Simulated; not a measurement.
## C$_{2}$H$_{6}$OSi: single-point calculation

C$_{2}$H$_{6}$OSi, computed with RKS B2PLYP (frozen core)/def2-TZVPPD.

The geometry is a complex of two molecules. The geometry comes from this level: PBE0-D4/def2-TZVP.

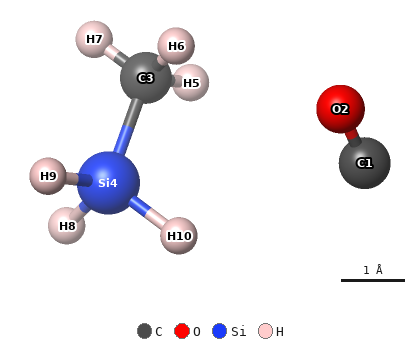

**Figure 1.** The structure as given in the input (ball-and-stick view, seen at a tilt; atoms are numbered from 1 in the order of the input). Bond lengths as drawn: C–H 1.09 Å, C–O 1.12 Å, C–Si 1.87 Å and H–Si 1.49 Å.

Key numbers

```tsv
quantity	value
outcome	converged
total energy	−12091.4984 eV
mean-field energy	−12085.4265 eV
SCF solution under orbital rotations	stable
hardware	4 threads of Intel Xeon, 31 GiB of memory available, shared host
wall time	6.5 s (CPU time 23 s)
peak memory	0.71 GiB
```

The input
```yaml
crystal:
  periodic: [false, false, false]
  atoms:
    - {symbol: C, position_ang: [0.447386, 0.137587, -3.192177]}
    - {symbol: O, position_ang: [0.623706, -0.913809, -2.837171]}
    - {symbol: C, position_ang: [0.803186, -0.214296, 0.752714]}
    - {symbol: Si, position_ang: [-0.972194, 0.374965, 0.754083]}
    - {symbol: H, position_ang: [1.467270, 0.552460, 0.347470]}
    - {symbol: H, position_ang: [0.913941, -1.115562, 0.146153]}
    - {symbol: H, position_ang: [1.133098, -0.445292, 1.767971]}
    - {symbol: H, position_ang: [-1.120731, 1.596522, 1.590478]}
    - {symbol: H, position_ang: [-1.875138, -0.675520, 1.297256]}
    - {symbol: H, position_ang: [-1.420524, 0.702945, -0.626778]}
basis:
  gaussian: {orbitals: "def2-TZVPPD.json"}
hamiltonian: {xc: {name: B2PLYP}}
```

Command:
```bash
dft run in.yaml --threads 4 --pin off --events-out ev --progress --plain --max-ram 9574MiB
```

Output
```
Functional definition: B2PLYP
  name "B2PLYP"
  cite "Grimme, J. Chem. Phys. 124, 034108 (2006) doi:10.1063/1.2148954"
  cite "Becke, Phys. Rev. A 38, 3098 (1988) doi:10.1103/PhysRevA.38.3098"
  cite "Lee, Yang & Parr, Phys. Rev. B 37, 785 (1988) doi:10.1103/PhysRevB.37.785"
  parameter a = 0.53
  parameter c = 0.27
  exchange = (1 - a)*b88_x + a*exact_x
  correlation = (1 - c)*lyp_c + c*(mp2_os + mp2_ss)
1506 factors; integrals over basis functions are off by at most 1.1e-3 eV
mean field evaluation 1: about -12080.8471 eV, gradient 4.8e1 eV
mean field evaluation 2: about -12080.9314 eV, gradient 4.8e1 eV
mean field evaluation 4: about -12085.2153 eV, gradient 1.1e1 eV
mean field evaluation 8: about -12085.4260 eV, gradient 3.9e-1 eV
mean field evaluation 16: about -12085.4263 eV, gradient 3.8e-5 eV
mean field -12085.42630129 eV, -444.1312247763 hartree, gradient 9.3e-6 eV, S^2 0.000000; 0 other end points of the search recorded, 0 dependent functions left out
8 core orbitals not correlated: weight in the atoms' cores, before any rotation towards them, 1.000 or more for the frozen orbitals, at most 0.000 for the correlated occupied ones
reference -12085.42649205 eV, -444.1312317865 hartree; 12, 12 occupied and 244, 244 virtual orbitals, 1506 factors
second order -22.48848770 eV of doubles, -0.00000000 eV of singles
Total energy: -12091.49838373 eV, -444.3543696901 hartree
```
